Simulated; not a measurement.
# Fermi surface of a single layer of Ta$_{2}$CS$_{2}$ (space group of the slab cell P-3m1)

The calculation's input:

```yaml
crystal:
  lattice:
    - [3.28676452, 0.0, 0.0]
    - [-1.64338226, 2.84642157, 0.0]
    - [0.0, 0.0, 18.57446898]
  atoms:
    - { symbol: Ta, position: [0.66666667, 0.33333333, 0.43626098] }
    - { symbol: Ta, position: [0.33333333, 0.66666667, 0.56373902] }
    - { symbol: C, position: [0.0, 0.0, 0.5] }
    - { symbol: S, position: [0.33333333, 0.66666667, 0.34994271] }
    - { symbol: S, position: [0.66666667, 0.33333333, 0.65005729] }
basis:
  ecutwfc: 420
kpoints:
  mp_grid: { grid: [24, 24, 1] }
hamiltonian:
  xc: pbe
scf:
  occupations: { method: gaussian, width: 0.05 }
output:
  forces: true
  eigenvalues: true
  eigenstates:
    nscf_kmesh: { grid: [48, 48, 1] }
    top_band: c12
    de_dk: true
    localisation: true
checkpoint:
  write: ck
  compress: false
  write_wavefunctions: false
  write_every: 100000
magnetization:
  noncollinear: true
  spin_orbit: true
```

Run with:

```sh
dft run input.yaml --threads 2 --pin off --max-ram 5120MiB --backend cpu --events-out ev --progress --plain --runs-dir out
```

Theory: DFT PBE, spin-orbit coupling, plane waves, PAW; levels and slopes on a dense k mesh at the converged density. Non-magnetic. With an inversion centre and no moment every band is doubly degenerate; a pair is shown and named once. Mesh 48×48×1, interpolated with the band slopes. Unrelaxed database geometry. The cell comes from a database of computed structures, not from a measurement.

### 1. The sheets

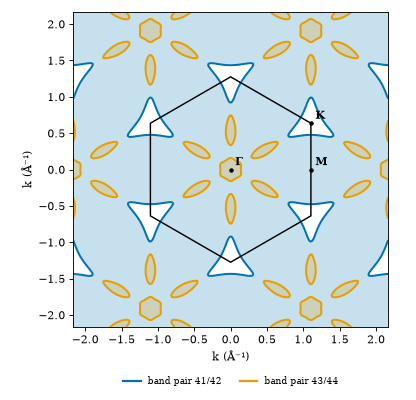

The figure shows the computed Fermi surface of this layer. Contours mark where each band crosses the level; filled states are shaded.

> Describe the Fermi surface sheet by sheet.

Two doubly degenerate bands cross the Fermi level.

Band pair 41/42: two hole pockets centred at K (each 3.8 % of the zone). Band pair 43/44: one electron closed contour centred at Γ (1.7 % of the zone) and six electron closed contours on the K–Γ line (each 1.0 % of the zone).

### 2. Shifting the Fermi level

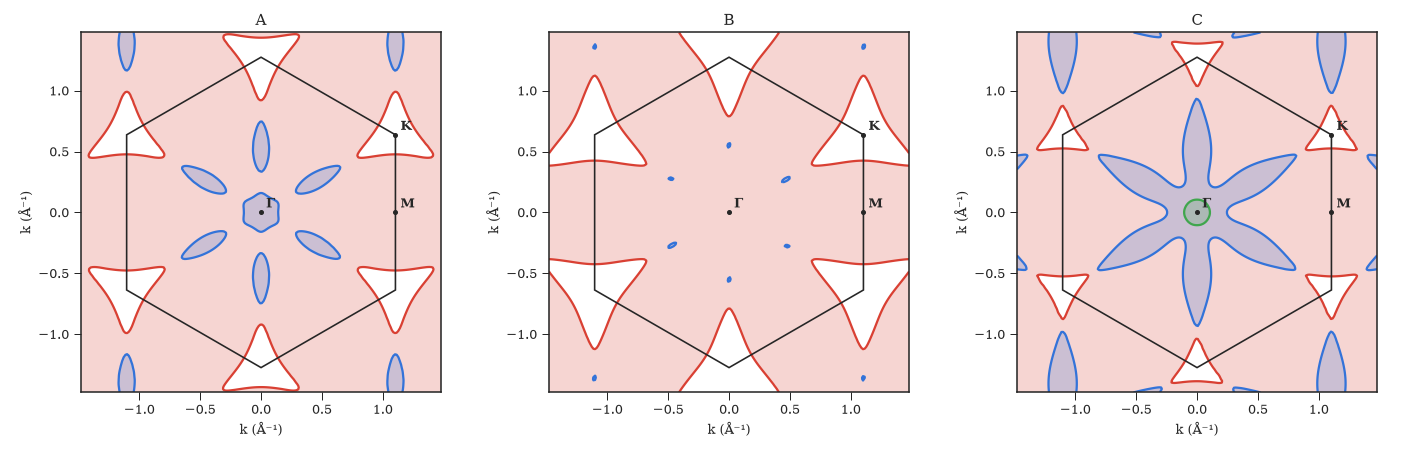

Constant-energy contours of this layer at the Fermi level, 0.25 eV below it and 0.25 eV above it, in shuffled order (rigid bands, one colour a band; states under the level are shaded).

> Order the panels by energy.

B lies 0.25 eV below, A is the Fermi surface and C lies 0.25 eV above: electron regions grow and hole regions shrink with energy.

> What does the calculation give for the electrons per cell that each shift takes, and for the density of states?

Lowering the level removes 0.26 electrons per primitive cell and raising it adds 0.38. The density of states goes from 0.80 through 1.3 to 1.5 states/eV.

### 3. Cuts and bands

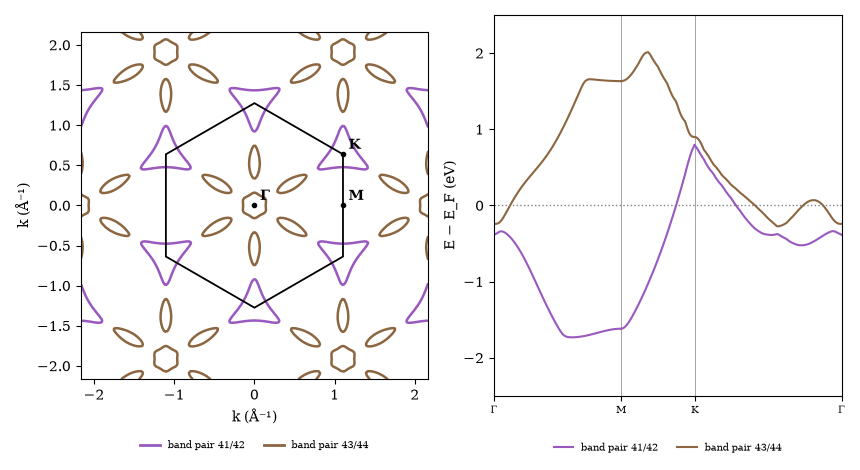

This layer: cut through the Fermi surface in the plane of the sheet, and the bands that cross the Fermi level.

> Give each band's level at the labelled points, in eV from the Fermi level.

```json
{"band": "band pair 41/42", "Γ": "−0.38", "K": "+0.79", "M": "−1.62"}
{"band": "band pair 43/44", "Γ": "−0.24", "K": "+0.90", "M": "+1.63"}
```

Negative values are filled states.

Necks and pockets thinner than about two mesh steps aren't resolved, so separate pockets may in truth be joined.

The run (self-consistency and the dense mesh) took 3 min on 2 threads of Intel(R) Xeon(R) Platinum 8559C (Emerald Rapids) (shared host), peak memory 2.1 GiB.
